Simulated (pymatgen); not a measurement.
# RbH₃O₂: X-ray and neutron lines compared

RbH₃O₂, orthorhombic, space group Cmc2₁ (No. 36); a = 4.221 Å, b = 10.875 Å and c = 5.940 Å (computed by DFT). The two patterns below are simulations from the same structure, for Co Kα₁ radiation (1.7890 Å) and neutrons of 1.594 Å (without magnetic scattering). The axis d doesn’t depend on the wavelength, so lines of the same planes stand at the same place.

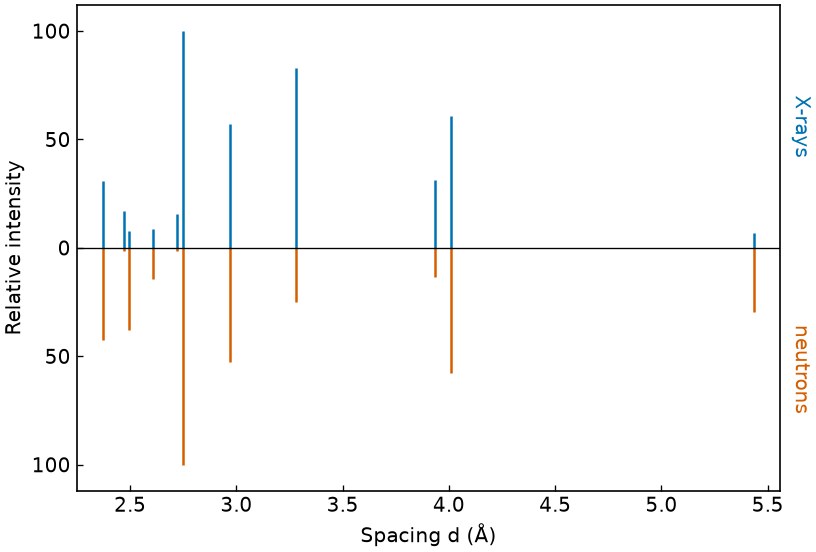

(130), at d = 2.750 Å, is the strongest line with both in the range shown. (131) goes from 8 % with X-rays to 38 % with neutrons. (111) goes from 83 % with X-rays to 25 % with neutrons. X-rays scatter from electrons, so Rb with 37 of them outweighs H with 1, and the atoms' scattering falls off towards small d. Neutrons scatter from nuclei, without such a fall-off, and with scattering lengths that have nothing to do with the number of electrons: 7.1 fm for Rb, 5.8 fm for O and −3.7 fm for H. The negative sign of H means a phase opposite to that of the other nuclei. The X-ray pattern was computed with the atoms at rest, the neutron pattern with B factors of 1.5 to 2.8 Å². Both patterns are scaled to their strongest line in the range shown; lines under about 0.5 % are missing. Whether RbH₃O₂ takes this structure at room conditions isn't tested here.

Wall times of the underlying runs (pymatgen, RbH3O2), all on 1 thread of Intel Xeon 6975P-C (Granite Rapids), shared host:

| run | wall time |
| --- | --- |
| X-ray powder pattern | 2.2 s |
| neutron powder pattern | 2.8 s |
